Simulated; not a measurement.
Run report: BaTiO3, single-point calculation

BaTiO3 (Amm2, 5 atoms in the cell), computed with DFT LDA, scalar-relativistic, plane waves, PAW, spin-polarised.

The structure derives from an entry of the Crystallography Open Database. Figures and captions count atoms from 1; the log counts them from 0 in places.

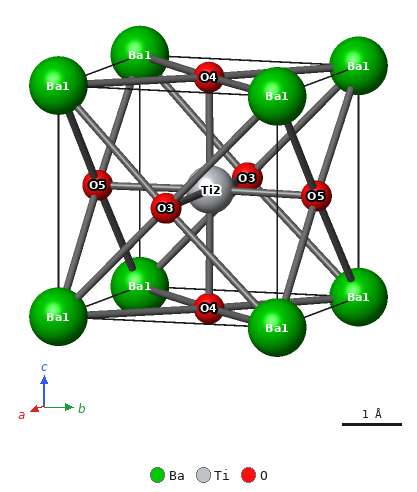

Fig. 1: The structure as given in the input (ball-and-stick view of the cell of the calculation, seen slightly off an axis; atoms are numbered from 1 in the order of the input). An atom can appear more than once, as a periodic image.

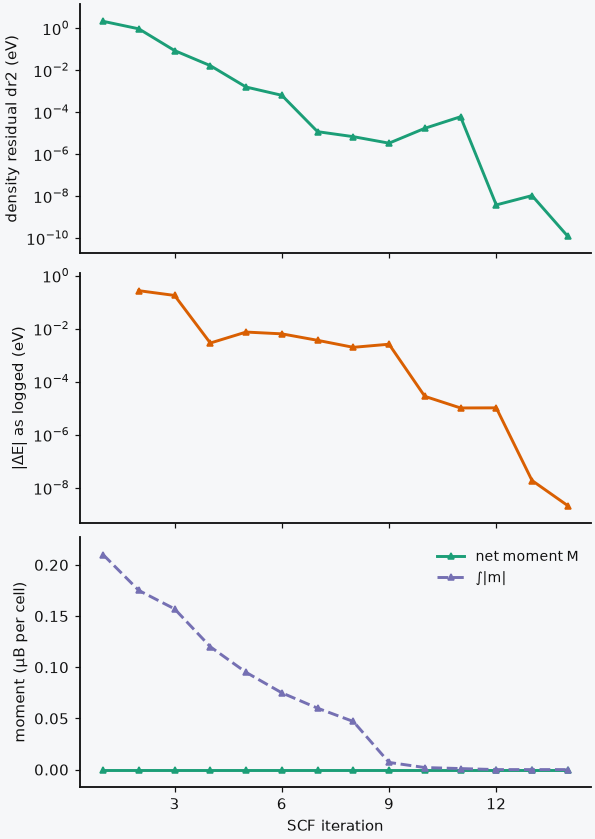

Fig. 2: Convergence of the self-consistent field: density residual dr2, size of the energy change and magnetic moment against the SCF iteration. The residual falls unevenly and jumps up by a factor of two or more 3 times on the way down. The net moment stays at 0.0 μB per cell, and ∫|m| falls to zero.

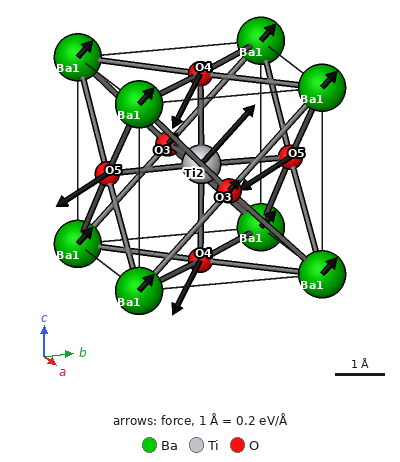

Fig. 3: Forces on the atoms as black arrows (ball-and-stick view of the cell of the calculation, seen slightly off an axis; atoms are numbered from 1 in the order of the input). The largest act on Ti2 (0.34 eV/Å); O4, O5 (0.26 eV/Å). The geometry is not a stationary point of this energy.

These pictures come from the run below.

## The input
```yaml
crystal:
  lattice:
    - [3.9841, 0.0, 0.0]
    - [0.0, 2.83705, 2.8458]
    - [0.0, -2.83705, 2.8458]
  atoms:
    - { symbol: Ba, position: [0.0, 0.0, 0.0] }
    - { symbol: Ti, position: [0.5, 0.5079, 0.5079], spin: 1.0 }
    - { symbol: O, position: [0.0, 0.4921, 0.4921] }
    - { symbol: O, position: [0.5, 0.50251, 0.99371] }
    - { symbol: O, position: [0.5, 0.99371, 0.50251] }
basis:
  ecutwfc: 420
kpoints:
  mp_grid: { grid: [4, 4, 4] }
hamiltonian:
  xc: lda
scf:
  occupations: { method: gaussian, width: 0.1 }
  lower_state_search: "off"
output:
  forces: true
  stress: true
  eigenvalues: true
  populations: true
magnetization:
  spin_polarized: true
```

Launch command:
```bash
dft run input.yaml --threads 4 --pin off --max-ram 12288MiB --backend cpu --events-out ev --progress --plain --runs-dir out
```

## Log
```
Engine: dft, x86_64-unknown-linux-gnu
Pseudopotentials: kind: paw
Pseudopotential: Ba, paw, valence charge 10, recommended cutoff 420 eV (normal), Ba.paw
Pseudopotential: Ti, paw, valence charge 12, recommended cutoff 420 eV (normal), Ti.paw
Pseudopotential: O, paw, valence charge 6, recommended cutoff 420 eV (normal), O.paw
Functional definition: SPW92
  exchange = slater_x
  correlation = pw_c
Crystal: 5 atoms, lattice volume = 64.333 Å³
Basis set: ecut = 420 eV, 1249 PW (Γ)
Bands: 26, of which v1, the nominal top of the filled ones, is band 20 counted from 1 (19 counted from 0)
Symmetry: 4 space group operations
Space group: Amm2 (ITA 38), of the structure as read, at distance tolerance 4.0e-5 Å
Magnetic group: BNS 38.187 (UNI 285), of the structure as read, at distance tolerance 4.0e-5 Å
k-points: 21 of 64 (time reversal used)
Non-local potential: Ba, projectors of the file, l = 0: 3, l = 1: 2, l = 2: 2, l = 3: 2
Non-local potential: Ti, projectors of the file, l = 0: 3, l = 1: 2, l = 2: 3, l = 3: 1
Non-local potential: O, projectors of the file, l = 0: 2, l = 1: 2, l = 2: 1
PAW form: soft (Blöchl's): semilocal exchange-correlation on the pseudo side does not see the compensation charge
PAW frozen core: Ba, regenerated for the run's functional, and the local potential with it (the file was generated under x = pbe(κ = 0.804, μ = 0.2195149727645171), c = pbe(β = 0.06672455060314922))
PAW frozen core: Ti, regenerated for the run's functional, and the local potential with it (the file was generated under x = pbe(κ = 0.804, μ = 0.2195149727645171), c = pbe(β = 0.06672455060314922))
PAW frozen core: O, regenerated for the run's functional, and the local potential with it (the file was generated under x = pbe(κ = 0.804, μ = 0.2195149727645171), c = pbe(β = 0.06672455060314922))
PAW one-centre angular grid: Ba, 194 points (default); XC on 64 Gauss nodes
PAW one-centre angular grid: Ti, 590 points (default); XC on 64 Gauss nodes
PAW one-centre angular grid: O, 110 points (default); XC on 64 Gauss nodes
Initial density: superposition of atomic densities (chi_scale 0.1, normalization cell, long waves kept (reshape's long-wave potential 0.00 eV rms))
Starting moments: Σ|m| = 1 μB on 1 of 5 sites
Initial wavefunctions: pseudopotential atomic-orbital guess
Functional: x = slater, c = lda
SCF iter   1: F=—  HF=-9904.810360 eV  |F-HF|=—  |Δ(HF+E_count)|=         —  Δρ=5.08e-2 (↑5.08e-2 ↓3.23e-2)  dr2=2.13e0  dr2_m=5.89e-1  M=0.000 μB ∫|m|=0.210 μB  β_m=0.30  ethr=3.10e-3  ⟨swp⟩=6.8  Hψ=5695  notcnv=0
preconditioner: auto → Resta (q_TF=auto, 2.521 Å⁻¹)  ε∞=5.7  [insulator: Δε(μ)=1.825 eV  Ē_g=11.727 eV  σ=0.100 eV  W_gap=1.00  n_scr=18 (ndim 8)  ℏωp=25.4 eV  f_vac=0.000  D(μ)=0.00/eV (n_scr^D=0)  ε∞_Penn≈5.7]
spin=Collinear: Resta preconditioning applied to the charge; magnetization (m = ρ↑ − ρ↓) channel mixes plain (no charge-response kernel on spin).
SCF iter   2: F=—  HF=-9904.541051 eV  |F-HF|=—  |Δ(HF+E_count)|=   2.69e-1  Δρ=3.35e-2 (↑3.35e-2 ↓2.33e-2)  dr2=9.31e-1  dr2_m=3.05e-1  M=0.000 μB ∫|m|=0.175 μB  β_m=0.30  ethr=3.10e-3  ⟨swp⟩=2.2  Hψ=1660  notcnv=0  defer=76
SCF iter   3: F=—  HF=-9904.363422 eV  |F-HF|=—  |Δ(HF+E_count)|=   1.78e-1  Δρ=1.99e-2 (↑1.42e-2 ↓1.99e-2)  dr2=8.58e-2  dr2_m=1.54e-1  M=0.000 μB ∫|m|=0.157 μB  β_m=0.30  ethr=2.33e-3  ⟨swp⟩=3.0  Hψ=2125  notcnv=0  defer=76
SCF iter   4: F=—  HF=-9904.360566 eV  |F-HF|=—  |Δ(HF+E_count)|=   2.86e-3  Δρ=1.26e-2 (↑1.20e-2 ↓1.26e-2)  dr2=1.64e-2  dr2_m=8.53e-2  M=0.000 μB ∫|m|=0.120 μB  β_m=0.30  ethr=2.15e-4  ⟨swp⟩=2.0  Hψ=1920  notcnv=0  defer=75
SCF iter   5: F=—  HF=-9904.367979 eV  |F-HF|=—  |Δ(HF+E_count)|=   7.41e-3  Δρ=9.28e-3 (↑9.28e-3 ↓8.62e-3)  dr2=1.57e-3  dr2_m=4.65e-2  M=0.000 μB ∫|m|=0.095 μB  β_m=0.30  ethr=4.09e-5  ⟨swp⟩=2.0  Hψ=1956  notcnv=0  defer=75
SCF iter   6: F=—  HF=-9904.374328 eV  |F-HF|=—  |Δ(HF+E_count)|=   6.35e-3  Δρ=6.62e-3 (↑6.62e-3 ↓6.60e-3)  dr2=6.33e-4  dr2_m=2.55e-2  M=0.000 μB ∫|m|=0.075 μB  β_m=0.30  ethr=3.91e-6  ⟨swp⟩=1.9  Hψ=1386  notcnv=0  defer=75
SCF iter   7: F=—  HF=-9904.377949 eV  |F-HF|=—  |Δ(HF+E_count)|=   3.62e-3  Δρ=4.93e-3 (↑4.93e-3 ↓4.86e-3)  dr2=1.17e-5  dr2_m=1.41e-2  M=0.000 μB ∫|m|=0.060 μB  β_m=0.30  ethr=1.58e-6  ⟨swp⟩=2.2  Hψ=1719  notcnv=0  defer=73
Mixer restart at iter 7: flushing history
spin-set hold released at iteration 7 (site moments contracting): the magnetisation degrees of freedom join the quasi-Newton model from the next iteration; the mixer history was flushed
SCF iter   8: F=—  HF=-9904.379919 eV  |F-HF|=—  |Δ(HF+E_count)|=   1.97e-3  Δρ=3.69e-3 (↑3.69e-3 ↓3.63e-3)  dr2=6.76e-6  dr2_m=7.88e-3  M=0.000 μB ∫|m|=0.047 μB  β_m=0.65  ethr=2.91e-8  ⟨swp⟩=2.9  Hψ=2083  notcnv=0  defer=73
SCF iter   9: F=—  HF=-9904.382500 eV  |F-HF|=—  |Δ(HF+E_count)|=   2.58e-3  Δρ=3.40e-4 (↑2.86e-4 ↓3.40e-4)  dr2=3.31e-6  dr2_m=5.75e-5  M=0.000 μB ∫|m|=0.007 μB  β_m=0.82  ethr=1.69e-8  ⟨swp⟩=3.0  Hψ=2537  notcnv=0  defer=73
SCF iter  10: F=—  HF=-9904.382528 eV  |F-HF|=—  |Δ(HF+E_count)|=   2.80e-5  Δρ=1.73e-4 (↑1.73e-4 ↓4.93e-5)  dr2=1.69e-5  dr2_m=5.77e-6  M=0.000 μB ∫|m|=0.002 μB  β_m=0.91  ethr=8.28e-9  ⟨swp⟩=2.5  Hψ=1980  notcnv=0  defer=70
SCF iter  11: F=—  HF=-9904.382539 eV  |F-HF|=—  |Δ(HF+E_count)|=   1.02e-5  Δρ=1.78e-4 (↑1.25e-4 ↓1.78e-4)  dr2=6.01e-5  dr2_m=5.31e-7  M=0.000 μB ∫|m|=0.001 μB  β_m=0.66  ethr=8.28e-9  ⟨swp⟩=2.7  Hψ=2043  notcnv=0  defer=70  recentre
iter 12 did not close the SCF: its close was put off for a magnetic moment that had not settled (scf_convergence_deferred on its scf_iter line)
SCF iter  12: F=-9904.382528 eV  HF=-9904.382528 eV  |F-HF|=1.21e-8  |Δ(HF+E_count)|=   1.03e-5  Δρ=5.11e-6 (↑5.11e-6 ↓4.71e-6)  dr2=3.77e-9  dr2_m=1.33e-8  M=0.000 μB ∫|m|=0.000 μB  β_m=0.83  ethr=2.50e-10  ⟨swp⟩=10.6  Hψ=6899  notcnv=0
iter 13 did not close the SCF: its close was put off for a magnetic moment that had not settled (scf_convergence_deferred on its scf_iter line)
SCF iter  13: F=-9904.382528 eV  HF=-9904.382528 eV  |F-HF|=9.77e-9  |Δ(HF+E_count)|=   1.88e-8  Δρ=2.31e-6 (↑2.19e-6 ↓2.31e-6)  dr2=1.05e-8  dr2_m=1.07e-10  M=0.000 μB ∫|m|=0.000 μB  β_m=0.65  ethr=9.43e-12  ⟨swp⟩=1.2  Hψ=3043  notcnv=0
SCF iter  14: F=-9904.382528 eV  HF=-9904.382528 eV  |F-HF|=9.46e-11  |Δ(HF+E_count)|=   2.12e-9  Δρ=3.21e-7 (↑3.21e-7 ↓3.10e-7)  dr2=1.21e-10  dr2_m=2.66e-11  M=0.000 μB ∫|m|=0.000 μB  ethr=9.43e-12  ⟨swp⟩=1.0  Hψ=2914  notcnv=0
WARN: the starting moments were not kept: the SCF closed with an absolute magnetisation of 2.5e-6 μB, where they sum to 1 μB in size (1 site). That is at most 0.1 of that sum. Measured as dr2_m measures the in/out step, that magnetisation stands 7.6e-13 eV from none, at or under the dr2_threshold of 1.0e-7 eV: it is no larger than a step whose dr2_m would equal this threshold. The system may hold no moment; this SCF shows only that its start led to no more than that. To try another start: raise the starting moments (crystal.atoms[].spin, magnetization.per_species, magnetization.initial_magnetization, or on a non-collinear deck that types none of these the spinor_matrix: blocks that start its atoms; where the total moment is fixed, keep their sum and leave initial_magnetization as it is; typed ones take the place of any that the run laid by itself, positive ones on a crystal's lanthanoids without a Hubbard term where scf.initial_density.shell_occupations: [] is typed) or, if the notice of its spin-set hold's release reads "site moments contracting" or "site moments show no strong build", lengthen the hold (scf.mixing.spin_hold: { on: { confirm: 4 } }). Each may lead to a state that holds a moment. A second SCF, from the converged charge density, with the starting moments and any scf.initial_density.shell_occupations laid on it anew, would have followed, and was not run: the deck does not ask for one (magnetization.retry_lost_moments is false, the default). To let it run, set magnetization.retry_lost_moments: true and run the deck again, where that key's refused combinations let it; where memory then withholds it, that run's warning says so.
SCF 1 converged in 14 iterations: F = -9904.382528 eV  dr2 = 1.21e-10
  greatest PAW one-centre occupation: 0.999 electrons in one spin orbital (limit 2), on the Ti atom at site 1 (counted from 0), in its partial waves of l = 0
SCF converged after 14 iterations
Magnetization: 0.0000 μB (20.0000 up, 20.0000 down)
Absolute magnetization: 0.0000 μB (∫|ρ↑−ρ↓|, with the PAW one-centre terms)
Spin contamination: 0.0000 ħ² per cell (⟨S²⟩ above its minimum at these occupations)
Per-site moments (μB) at R_I (Å): [(-8.319696740869035e-8, 1.1553449985), (-4.470875906150687e-7, 0.8052931492784361), (7.453061828759e-8, 0.8225574902691973), (-6.412495501557353e-8, 0.8052931492784361), (-6.412495510325172e-8, 0.8052931492784361)]
Free energy (F): -9904.382528 eV
Harris-Foulkes:  -9904.382528 eV  (|F-HF|=9.46e-11)
Internal energy: -9904.382528 eV  (E = F + TS)
E sigma→0 (E₀):  -9904.382528 eV
Fermi energy:    10.760178 eV
--- Per-component energies (eV) ---
  E_band       = -152.035414
  E_kinetic    = 964.210323
  E_local      = -2104.445461  (includes V_loc(G=0)·N_el)
  E_nonlocal   = 215.879924
  E_hartree    = 814.731495
  E_xc         = -484.674904
  E_vxc        = -541.881390  (∫ρ·V_xc dr)
  E_paw        = -6494.483468  (= ΣΔE_a)
  E_vpaw       = -315.269347  (= ΣTr[D̂ρ^β])
  E_aug_tail   = 0.007510  (compensation charges beyond the density's cutoff)
  E_ewald      = -2816.507178
  E_core_change = 0.899230  (= ΣΔE_core)
  E_smearing   = -0.000000  (= −TS)
  E_closure    = 0.000000  (closes the sum)
  Σ components = -9904.382528   (vs F -9904.382528, Δ=0.00e0)
--- Forces (eV/Å), atoms counted from 1 ---
  atom   1  Ba    -0.00000000     0.00000000     0.09721136
  atom   2  Ti    -0.00000000     0.00000000     0.33539443
  atom   3  O     -0.00000000     0.00000000     0.06528336
  atom   4  O     -0.00000000     0.07327949    -0.24893890
  atom   5  O     -0.00000000    -0.07327949    -0.24893890
  max |Σ_I F_I| component: 1.14e-5 eV/Å
--- Stress (GPa, compression-positive) ---
       -8.447390       0.000000       0.000000
        0.000000      -9.011984      -0.000000
        0.000000      -0.000000      -9.716984
  P = ⅓ Tr σ = -9.0588 GPa (-90.588 kbar)
--- Band table (eV; the first three rows and the last of 42) ---
  k-point 0 ↑: bands = ["-46.0402", "-22.5861", "-22.5832", "-22.5812", "-14.7079", "-6.6675", "-5.9664", "-5.9508", "0.1199", "0.1281", "0.1512", "7.5990", "7.6083", "7.6137", "8.6949", "8.7385", "8.7507", "9.6748", "9.7142", "9.7461", "11.6364", "11.6638", "11.7436", "13.8916", "13.9453", "14.8536"]
  k-point 1 ↑: bands = ["-46.0398", "-22.6100", "-22.5835", "-22.5802", "-14.6493", "-6.7515", "-5.9470", "-5.8565", "0.2075", "0.2358", "0.3582", "6.7412", "7.4044", "7.4286", "8.1887", "8.2758", "8.3903", "8.6608", "9.3757", "9.4234", "11.7463", "12.5889", "12.6148", "13.9327", "15.0850", "15.8352"]
  k-point 2 ↑: bands = ["-46.0393", "-22.6349", "-22.5825", "-22.5791", "-14.5891", "-6.9154", "-5.9288", "-5.6512", "0.2957", "0.3251", "0.5870", "5.9230", "7.1083", "7.1421", "7.8630", "7.9489", "8.0525", "8.1499", "9.1457", "9.1897", "11.8095", "13.3666", "13.3786", "13.9323", "15.8708", "16.9115"]
  k-point 20 ↓: bands = ["-46.0376", "-22.6304", "-22.6297", "-22.6271", "-14.4410", "-5.7206", "-5.7201", "-5.7119", "-0.6394", "-0.6056", "-0.6002", "5.3922", "6.0610", "6.0985", "7.5035", "7.5075", "7.5626", "9.8474", "9.8797", "9.8801", "14.0478", "14.0571", "14.0755", "16.6142", "16.6165", "16.6234"]
--- Löwdin populations: 5 sites ---
  site symbol       q [e]    m [muB]
     0     Ba      8.2350     0.0000
     1     Ti     10.8284    -0.0000
     2      O      6.8491     0.0000
     3      O      6.8565     0.0000
     4      O      6.8565     0.0000
  spilling = 0.009364 (of n_electrons = 40.000000)
```

## Summary

| quantity | value |
| --- | --- |
| outcome | converged |
| space group (tolerance 0.01 Å) | Amm2 (38) |
| electrons treated | 40 |
| free energy | −9904.3825 eV |
| Fermi energy | 10.760 eV |
| gap on the k-point mesh | 1.76 eV |
| net moment of the cell | 0.00 μB |
| integrated absolute moment | 0.00 μB |
| pressure | −9.06 GPa |
| largest force (length of the vector) | 0.335 eV/Å |
| hardware | 4 threads of Intel Xeon @ 2.50GHz (Skylake/Cascade Lake), 189 GiB of memory available, shared host |
| wall time | 7.3 s (CPU time 24 s) |
| peak memory | 0.45 GiB |

## Remarks

The program warns: some starting moments were not kept. The cell is under a tension of 9.1 GPa at this level, so it is not at its equilibrium volume.
